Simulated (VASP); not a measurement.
# DyN: pressure against volume scale, fitted and tested on a withheld row

System: DyN, 2 Dy and 2 N in the cell, space group I4/mmm. From the study “A VASP study of DyN (PBEsol + U): structure first, properties next”.

Method: PBEsol, DFT+U (Dy f 7 eV), spin-polarised from an antiferromagnetic start; plane waves and PAW (Dy, N) (VASP 6.6.1). Settings shared by all rows: PAW datasets (Dy, N), PAW release PBE 64, 8×8×8 k-mesh, ENCUT 520 eV, ISMEAR 0, SIGMA 0.05 eV, starting moments 4.964 -4.964 0.023 -0.023 μB. Each value belongs to the state of the run that gave it; which state is the ground state of this level was not settled, though the lowest energy at equal settings points to it. Spin-orbit coupling is left out, and with elements this heavy it would split and shift bands near the Fermi level. Only a few collinear orders were tried, on the cell as listed. No search among competing phases was made, and a listed structure need not be the one stable at ambient conditions. All values are for a static lattice at zero temperature.

Computed values, one withheld:

```tsv
volume scale	pressure (GPa)
0.94	11.52
0.96	7.31
0.98	3.52
1	?
1.02	-3.14
1.04	-6.12
1.06	-8.73
```

What pressure should the row at volume scale = 1 hold? Fit a suitable law to the other rows.

**Law.** The bulk modulus is B = −dP/d ln V, and it changes with volume, so the pressure is fitted as a parabola in u = ln(V/1). In symbols, P = c0 + c1 u + c2 u², with pressure in GPa.

**Fit.** Least squares on 6 rows gives c0 = 0.01953, c1 = -167.357 and c2 = 294.27.

```tsv
volume scale	u	computed	fit	computed − fit
0.94	-0.061875	11.52	11.501	0.019
0.96	-0.040822	7.31	7.342	-0.032
0.98	-0.020203	3.52	3.521	-0.001
1.02	0.019803	-3.14	-3.179	0.039
1.04	0.039221	-6.12	-6.092	-0.028
1.06	0.058269	-8.73	-8.733	0.003
```

At V = 1, where u = 0, the slope gives B = −dP/d ln V = 167 GPa. The fit crosses zero pressure at u = 1.2e-4, V = 1.

Shape and fractional positions are held, so this modulus can lie above that of a cell free to relax.

**Prediction.** At volume scale = 1, u = 0, so the law predicts 0.020 GPa. The computed value is 0.18 GPa, 0.160 above the prediction. The row lies between fitted rows, so this is an interpolation. The miss is 6.5 times the rms residual of the fit, 0.025.

So the prediction fails: the law follows the fitted rows but not this one.

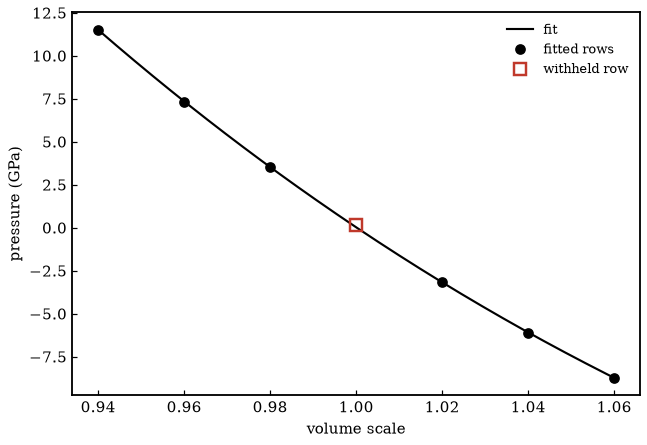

The rows, the fitted law and the withheld row.

Wall times in the study that this comes from, which may hold more runs than are used here (VASP, SCF, PBEsol+U, spin-polarised, DyN, 4 atoms, k-mesh 8×8×8, cutoff 520 eV): 7 runs, 6.3 to 13 min each, on 4 MPI ranks of Intel Xeon 6975P-C (Granite Rapids), shared host.

[Lines on the potential files, build, host, timing and source positions are cut from VASP's logs without a mark.]

[Logs are printed without paths, hosts, clocks, repeated set-up lines and the standing remarks that a program may print on its own settings, such as how far it seeks lower states.]

[Hosts, paths, dates, database ids (printed as entryN), source tags and the programs' standing remarks are cut or masked in the printed files.]

[A measured line is paired with the nearest computed mode of its activity, which favours agreement.]

[In band tables of VASP the shares of atoms and orbitals are scaled to a sum of 1 inside the atoms' spheres.]
